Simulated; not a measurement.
# Single-point calculation of LiHf₄O₈ (charge +1)

The run: single-point calculation of LiHf₄O₈ (defect cell, 13 atoms in the cell, total charge +1). Method and program: DFT PBE, scalar-relativistic, plane waves, PAW, PAW set soft_1, no spin polarisation.

The structure derives from a Materials Project entry. Figures and captions count atoms from 1; the log counts them from 0 in places.

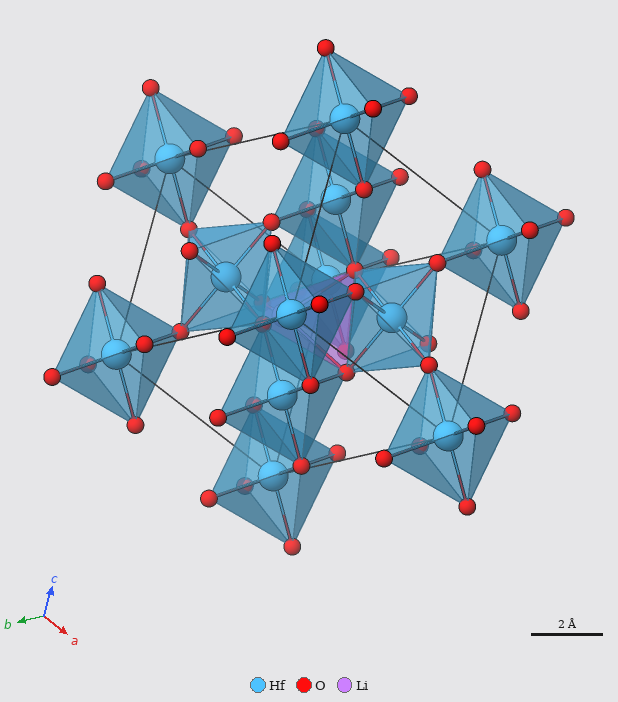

*The structure (polyhedral view of the cell of the calculation, seen at an oblique angle; polyhedra are completed across the faces of the cell).*

Input
```yaml
crystal:
  lattice:
    - [0.0, 4.881294654, 3.2380276089]
    - [0.0, -4.881294654, 3.2380276089]
    - [4.881294654, 0.0, -3.2380276089]
  atoms:
    - { symbol: Hf, position: [0.5, 0.5, 0.0] }
    - { symbol: Hf, position: [0.0, 0.0, 0.0] }
    - { symbol: Hf, position: [0.75, 0.25, 0.5] }
    - { symbol: Hf, position: [0.25, 0.75, 0.5] }
    - { symbol: O, position: [0.75, 0.9448368016, 0.1948368016] }
    - { symbol: O, position: [0.25, 0.4448368016, 0.1948368016] }
    - { symbol: O, position: [0.3051631984, 0.0, 0.3051631984] }
    - { symbol: O, position: [0.8051631984, 0.5, 0.3051631984] }
    - { symbol: O, position: [0.6948368016, 0.0, 0.6948368016] }
    - { symbol: O, position: [0.1948368016, 0.5, 0.6948368016] }
    - { symbol: O, position: [0.75, 0.5551631984, 0.8051631984] }
    - { symbol: O, position: [0.25, 0.0551631984, 0.8051631984] }
    - { symbol: Li, position: [0.6115034682, -0.25, 0.5281701349] }
total_charge: 1
basis:
  ecutwfc: 420
kpoints:
  mp_grid: { grid: [4, 4, 4] }
hamiltonian:
  xc: pbe
  pseudopotentials: { kind: paw, paw: { folder: soft_1 } }
scf:
  occupations: { method: gaussian, width: 0.05 }
output:
  forces: true
  stress: true
  eigenvalues: true
  write_density: true
  write_potential: true
  elf: true
  volumetric_format: npy
```

Run as:
```bash
dft run input.yaml --threads 4 --pin off --max-ram 8192MiB --backend cpu --events-out ev --progress --plain --runs-dir out
```

Output
```
Engine: dft, aarch64-unknown-linux-gnu
Pseudopotentials: kind: paw
Pseudopotential: Hf, paw, valence charge 26, recommended cutoff 420 eV (normal), [file]
Pseudopotential: O, paw, valence charge 6, recommended cutoff 420 eV (normal), [file]
Pseudopotential: Li, paw, valence charge 3, recommended cutoff 420 eV (normal), [file]
Functional definition: PBE
  parameter kappa = 0.804
  parameter beta = 0.06672455060314922
  exchange = pbe_x(kappa = kappa, mu = beta*pi^2/3)
  correlation = pbe_c(beta = beta)
Crystal: 13 atoms, lattice volume = 154.305 Å³
Basis set: ecut = 420 eV, 3007 PW (Γ), exchange–correlation on 80×80×80 points (8 copies of the dense FFT grid, shifted against one another)
Bands: 93, of which v1, the nominal top of the filled ones, is band 77 counted from 1 (76 counted from 0)
Symmetry: 1 space group operations
Space group: P1 (ITA 1), of the structure as read, at distance tolerance 5.4e-5 Å
k-points: 36 of 64 (time reversal used)
Non-local potential: Hf, projectors of the file, l = 0: 3, l = 1: 2, l = 2: 2, l = 3: 3
Non-local potential: O, projectors of the file, l = 0: 2, l = 1: 2, l = 2: 1
Non-local potential: Li, projectors of the file, l = 0: 3, l = 1: 2, l = 2: 1
PAW form: soft (Blöchl's): semilocal exchange-correlation on the pseudo side does not see the compensation charge
PAW one-centre angular grid: Hf, 590 points (default); XC on 64 Gauss nodes
PAW one-centre angular grid: O, 110 points (default); XC on 64 Gauss nodes
PAW one-centre angular grid: Li, 110 points (default); XC on 96 Gauss nodes
Initial density: superposition of atomic densities (chi_scale 0.1, normalization cell, long waves kept (reshape's long-wave potential 0.01 eV rms))
Initial wavefunctions: pseudopotential atomic-orbital guess
Functional: x = pbe(κ = 0.804, μ = 0.2195149727645171), c = pbe(β = 0.06672455060314922)
SCF iter   1: F=—  HF=-67674.310676 eV  |F-HF|=—  |Δ(HF+E_count)|=         —  Δρ=1.31e-1  dr2=2.60e1  ethr=3.10e-3  ⟨swp⟩=5.9  Hψ=11003  notcnv=0  defer=23
preconditioner: auto → Resta (q_TF=auto, 2.727 Å⁻¹)  ε∞=4.3  [insulator: Δε(μ)=1.810 eV  Ē_g=19.710 eV  σ=0.050 eV  W_gap=1.00  n_scr=54 (ndim 8)  ℏωp=35.9 eV  f_vac=0.004  D(μ)=0.00/eV (n_scr^D=0)  ε∞_Penn≈4.3]
SCF iter   2: F=—  HF=-67666.775236 eV  |F-HF|=—  |Δ(HF+E_count)|=    7.54e0  Δρ=5.49e-2  dr2=5.58e0  ethr=3.10e-3  ⟨swp⟩=3.0  Hψ=7048  notcnv=0  defer=364
SCF iter   3: F=—  HF=-67664.776547 eV  |F-HF|=—  |Δ(HF+E_count)|=    2.00e0  Δρ=1.95e-2  dr2=7.94e-1  ethr=3.10e-3  ⟨swp⟩=2.0  Hψ=5934  notcnv=0  defer=367
SCF iter   4: F=—  HF=-67664.430949 eV  |F-HF|=—  |Δ(HF+E_count)|=   3.46e-1  Δρ=1.10e-2  dr2=1.49e-1  ethr=5.15e-4  ⟨swp⟩=3.0  Hψ=6191  notcnv=0  defer=367
SCF iter   5: F=—  HF=-67664.509549 eV  |F-HF|=—  |Δ(HF+E_count)|=   7.86e-2  Δρ=4.03e-3  dr2=2.58e-2  ethr=9.67e-5  ⟨swp⟩=2.3  Hψ=5974  notcnv=0  defer=367
SCF iter   6: F=—  HF=-67664.502004 eV  |F-HF|=—  |Δ(HF+E_count)|=   7.55e-3  Δρ=1.20e-3  dr2=1.82e-3  ethr=1.68e-5  ⟨swp⟩=2.0  Hψ=6083  notcnv=0  defer=367
SCF iter   7: F=—  HF=-67664.504451 eV  |F-HF|=—  |Δ(HF+E_count)|=   2.45e-3  Δρ=4.50e-4  dr2=3.28e-4  ethr=1.18e-6  ⟨swp⟩=2.0  Hψ=5715  notcnv=0  defer=367
SCF iter   8: F=—  HF=-67664.504600 eV  |F-HF|=—  |Δ(HF+E_count)|=   1.49e-4  Δρ=2.86e-4  dr2=1.06e-4  ethr=2.13e-7  ⟨swp⟩=3.0  Hψ=6150  notcnv=0  defer=367
SCF iter   9: F=—  HF=-67664.504546 eV  |F-HF|=—  |Δ(HF+E_count)|=   5.39e-5  Δρ=9.00e-5  dr2=1.33e-5  ethr=6.86e-8  ⟨swp⟩=2.3  Hψ=5841  notcnv=0  defer=367
SCF iter  10: F=—  HF=-67664.504485 eV  |F-HF|=—  |Δ(HF+E_count)|=   6.08e-5  Δρ=2.77e-5  dr2=1.03e-6  ethr=8.65e-9  ⟨swp⟩=2.0  Hψ=5215  notcnv=0  defer=367
SCF iter  11: F=-67664.504486 eV  HF=-67664.504486 eV  |F-HF|=2.74e-8  |Δ(HF+E_count)|=   7.35e-7  Δρ=6.81e-6  dr2=6.26e-8  ethr=6.49e-11  ⟨swp⟩=18.8  Hψ=34020  notcnv=0
SCF 1 converged in 11 iterations: F = -67664.504486 eV  dr2 = 6.26e-8
  greatest PAW one-centre occupation: 1.001 electrons in one spin orbital (limit 2), on the Li atom at site 12 (counted from 0), in its partial waves of l = 0
```

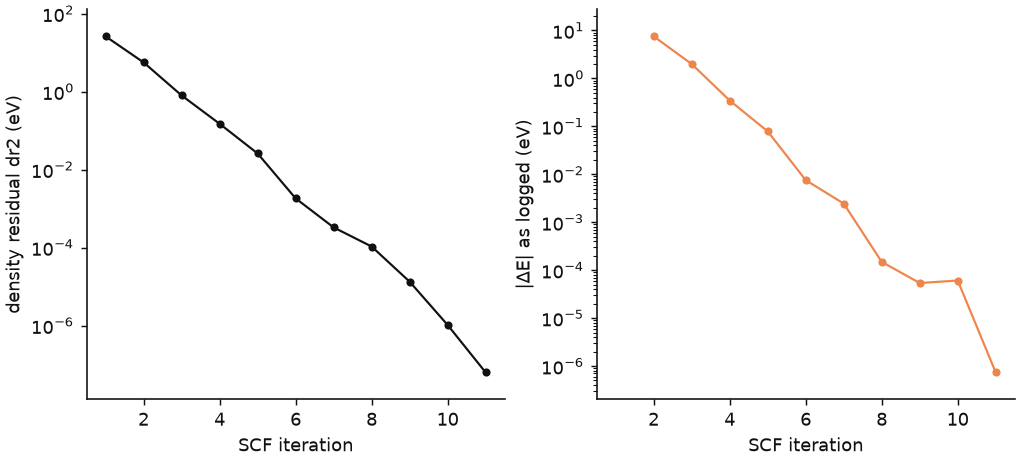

*Convergence of the self-consistent field: density residual dr2 and size of the energy change against the SCF iteration.*

The residual falls at every step.

```
SCF converged after 11 iterations
Free energy (F): -67664.504486 eV
Harris-Foulkes:  -67664.504486 eV  (|F-HF|=2.74e-8)
Internal energy: -67664.504486 eV  (E = F + TS)
E sigma→0 (E₀):  -67664.504486 eV
Fermi energy:    13.237368 eV
--- Per-component energies (eV) ---
  E_band       = -480.715805
  E_kinetic    = 2975.955079
  E_local      = -31138.803842  (includes V_loc(G=0)·N_el)
  E_nonlocal   = 658.187490
  E_hartree    = 14695.218560
  E_xc         = -1638.330023
  E_vxc        = -1749.170106  (∫ρ·V_xc dr)
  E_paw        = -32126.028978  (= ΣΔE_a)
  E_vpaw       = -617.318627  (= ΣTr[D̂ρ^β])
  E_aug_tail   = 0.006426  (compensation charges beyond the density's cutoff)
  E_ewald      = -21090.709198
  E_smearing   = -0.000000  (= −TS)
  E_closure    = -0.000000  (closes the sum)
  E_deformation_potential = 20.970964  (in the stress; not in F)
  Σ components = -67664.504486   (vs F -67664.504486, Δ=0.00e0)
--- Forces (eV/Å), atoms counted from 1 ---
  atom   1  Hf    -1.57036182     0.26787799     0.30796947
  atom   2  Hf     2.56372533     1.41958732     0.18656188
  atom   3  Hf    -0.48622376    -0.35729208     1.07095360
  atom   4  Hf    -0.30238181    -5.19050545    -3.23582269
  atom   5  O      0.23538673     0.00208406    -0.33055169
  atom   6  O      1.07339359    -0.15071488     0.64879689
  atom   7  O      0.12322218     0.14496351    -0.02588298
  atom   8  O      0.35606716    -0.44385684    -0.02806085
  atom   9  O      8.44951623    -8.29230495     5.41410119
  atom  10  O     -0.10800713     0.03467456     0.25805693
  atom  11  O     -0.43760890    -0.65481305     0.60380301
  atom  12  O     -0.15244626    -0.06114771    -0.21138328
  atom  13  Li    -9.74429659    13.28137553    -4.65858939
  max |Σ_I F_I| component: 7.20e-5 eV/Å
--- Stress (GPa, compression-positive) ---
       17.052536      -6.536383       5.699899
       -6.536376      19.951589      -0.625940
        5.699906      -0.625950      11.283302
  P = ⅓ Tr σ = 16.0958 GPa (160.958 kbar)
--- Band table (eV; the first three rows and the last of 36) ---
  k-point 0: bands = ["-49.2411", "-49.1190", "-49.0073", "-48.9263", "-33.0440", "-18.2993", "-18.1022", "-18.0626", "-18.0090", "-17.8752", "-17.8493", "-17.7559", "-17.7138", "-17.6461", "-17.6033", "-17.5848", "-17.4887", "-6.3072", "-5.8560", "-5.1099", "-5.0075", "-4.8188", "-4.7986", "-4.3063", "-4.2492", "0.8984", "0.9076", "0.9168", "0.9429", "0.9479", "0.9965", "0.9984", "1.0374", "1.0422", "1.0539", "1.0659", "1.0666", "1.0780", "1.0906", "1.1524", "1.1547", "1.1634", "1.1688", "1.1769", "1.1964", "1.2057", "1.2338", "1.2411", "1.2478", "1.2580", "1.2777", "1.3023", "1.3086", "5.7405", "6.4128", "6.7852", "7.1847", "7.3327", "7.5343", "7.6852", "7.8551", "7.9469", "8.2782", "8.3978", "9.1739", "9.2641", "9.4040", "9.5631", "9.7827", "10.0441", "10.3160", "10.4613", "10.8264", "10.9499", "10.9786", "11.0582", "11.4269", "15.0478", "15.4545", "15.9965", "16.2232", "16.5764", "16.7483", "16.8805", "17.0066", "17.1965", "17.4552", "17.6458", "17.7627", "18.9243", "19.3928", "20.2239", "20.5939"]
  k-point 1: bands = ["-49.2411", "-49.1190", "-49.0073", "-48.9263", "-33.0440", "-18.3040", "-18.1246", "-18.0514", "-17.9785", "-17.8701", "-17.8502", "-17.7597", "-17.7088", "-17.6634", "-17.6088", "-17.5812", "-17.4911", "-6.2070", "-5.7923", "-5.2797", "-5.0865", "-4.8020", "-4.6958", "-4.3541", "-4.2752", "0.8985", "0.9075", "0.9173", "0.9426", "0.9488", "0.9973", "1.0003", "1.0373", "1.0405", "1.0536", "1.0644", "1.0656", "1.0776", "1.0892", "1.1514", "1.1536", "1.1628", "1.1684", "1.1739", "1.1968", "1.2083", "1.2331", "1.2373", "1.2480", "1.2577", "1.2763", "1.2918", "1.2957", "6.1507", "6.6032", "6.7596", "7.0253", "7.5406", "7.7393", "7.8076", "7.9004", "8.0051", "8.4482", "8.5614", "9.0270", "9.1309", "9.4054", "9.5423", "9.7197", "9.8241", "10.0642", "10.2118", "10.4020", "10.5806", "10.7166", "10.8246", "11.2248", "15.3351", "15.5927", "15.7051", "15.8569", "16.7197", "17.0689", "17.1505", "17.2911", "17.5488", "17.7895", "17.9004", "18.1680", "18.5405", "19.7465", "20.3576", "20.4047"]
  k-point 2: bands = ["-49.2411", "-49.1190", "-49.0073", "-48.9263", "-33.0440", "-18.3091", "-18.1432", "-18.0383", "-17.9247", "-17.8996", "-17.8430", "-17.7697", "-17.6998", "-17.6830", "-17.6130", "-17.5764", "-17.4937", "-6.1279", "-5.6822", "-5.2527", "-5.1879", "-4.9211", "-4.8085", "-4.2990", "-4.2511", "0.8986", "0.9076", "0.9177", "0.9424", "0.9497", "0.9981", "1.0025", "1.0369", "1.0388", "1.0535", "1.0640", "1.0653", "1.0771", "1.0848", "1.1506", "1.1525", "1.1621", "1.1678", "1.1720", "1.1971", "1.2036", "1.2313", "1.2347", "1.2482", "1.2575", "1.2666", "1.2887", "1.2952", "6.4830", "6.6870", "6.8818", "7.2531", "7.7642", "7.8243", "7.8806", "8.0489", "8.2809", "8.5348", "8.6845", "8.7945", "8.9791", "9.0803", "9.4141", "9.5562", "9.6918", "9.7673", "10.0050", "10.0367", "10.2721", "10.5009", "10.8392", "10.9046", "15.2216", "15.4684", "15.8122", "15.8504", "17.2271", "17.3038", "17.4969", "17.5293", "17.6242", "17.6823", "18.1019", "18.1443", "19.3877", "19.7150", "20.3081", "20.3598"]
  k-point 35: bands = ["-49.2411", "-49.1190", "-49.0073", "-48.9263", "-33.0442", "-18.2990", "-18.1050", "-18.0676", "-17.9973", "-17.9261", "-17.8090", "-17.7710", "-17.7012", "-17.6492", "-17.5920", "-17.5786", "-17.4945", "-6.2097", "-5.8066", "-5.1162", "-5.0311", "-4.8360", "-4.8148", "-4.3682", "-4.3081", "0.8987", "0.9070", "0.9168", "0.9422", "0.9481", "0.9969", "1.0005", "1.0371", "1.0414", "1.0531", "1.0636", "1.0662", "1.0775", "1.0897", "1.1528", "1.1546", "1.1632", "1.1686", "1.1747", "1.1967", "1.2046", "1.2358", "1.2391", "1.2479", "1.2575", "1.2739", "1.2944", "1.2966", "5.8940", "6.2421", "6.9162", "7.3875", "7.8005", "7.8750", "8.0078", "8.1295", "8.2684", "8.2879", "8.7430", "9.1163", "9.2519", "9.3682", "9.5100", "9.5154", "9.6283", "9.6490", "10.0852", "10.2345", "10.5025", "10.5660", "10.5797", "10.6565", "15.3799", "15.5331", "16.4462", "16.5447", "16.8680", "16.9874", "17.1282", "17.2793", "17.4073", "17.4759", "17.7807", "17.8269", "19.3802", "19.4769", "20.4252", "20.7376"]
```

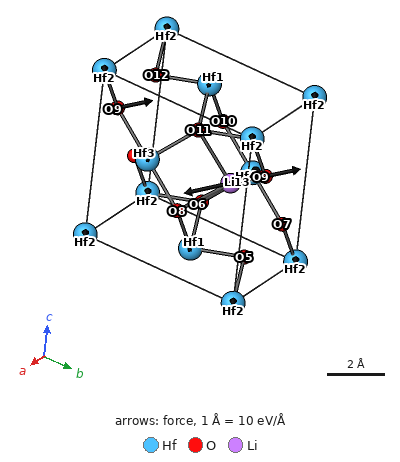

*Forces on the atoms as black arrows (ball-and-stick view of the cell of the calculation, seen slightly off an axis; atoms are numbered from 1 in the order of the input); the smallest are left out.*

The largest act on Li13 (17.12 eV/Å); O9 (13.02 eV/Å); Hf4 (6.12 eV/Å). The geometry is not a stationary point of this energy.

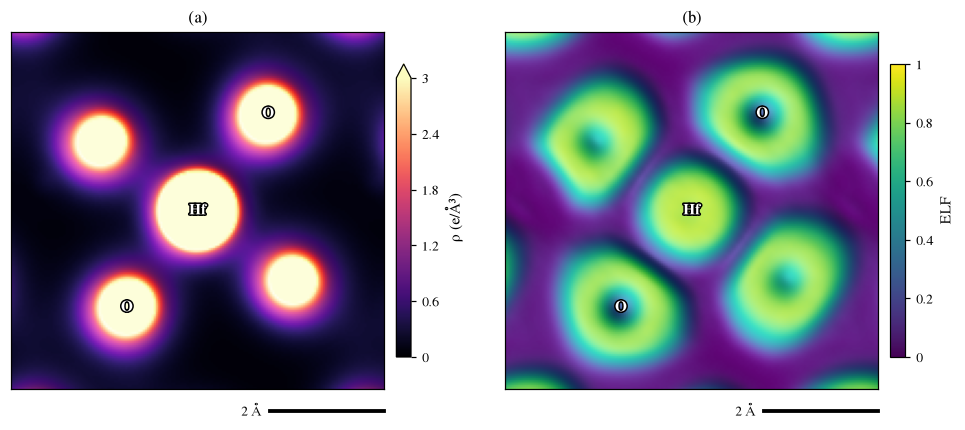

*(a) valence electron density; (b) electron localisation function on the (100) plane of the calculation cell.*

The section cuts through Hf and O sites. Hf–O (2.11 Å): the density is about 0.65 e/Å³ at the midpoint; the ELF peaks at about 0.85 in the valence shell of O, 0.6 Å from its nucleus, and drops to about 0.20 between the two atoms. Away from the nuclei the density in this plane falls to 0.02 e/Å³ at its lowest. The strong features right at Hf lie inside the PAW spheres (semicore, d or f shells) and say nothing about bonding. The fields are those of the smooth PAW valence density.

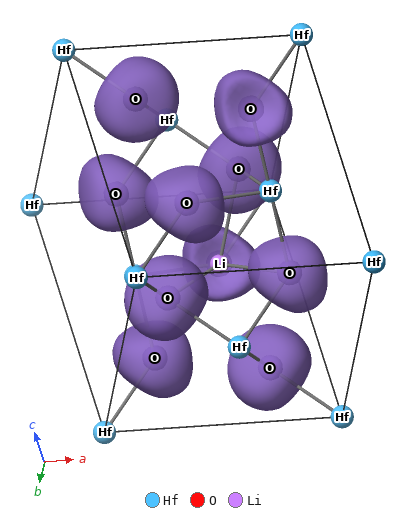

*Isosurface of the electron localisation function at 0.6 (purple), seen at an oblique angle. Only the valence region is drawn (cores and ρ < 0.01 e/Å³ removed). Sticks mark near contacts. The outline is the calculation cell.*

Along the contacts the grid gives the following. Li–O (1.27 Å): the ELF is about 0.65 at the midpoint. Hf–O (2.10 Å): the ELF peaks at about 0.80 in the valence shell of O, 0.6 Å from its nucleus, and drops to about 0.20 between the two atoms.

Key numbers

- outcome: converged
- electrons treated: 154
- free energy: −67664.5045 eV
- Fermi energy: 13.237 eV
- gap on the k-point mesh: 3.62 eV
- pressure: 16.10 GPa
- largest force (length of the vector): 17.119 eV/Å
- hardware: 4 threads of Arm Neoverse N1, 98 GiB of memory available, shared host
- wall time: 47 s (CPU time 3.1 min)
- peak memory: 0.78 GiB

Spin–orbit coupling is left out, which matters for Hf.
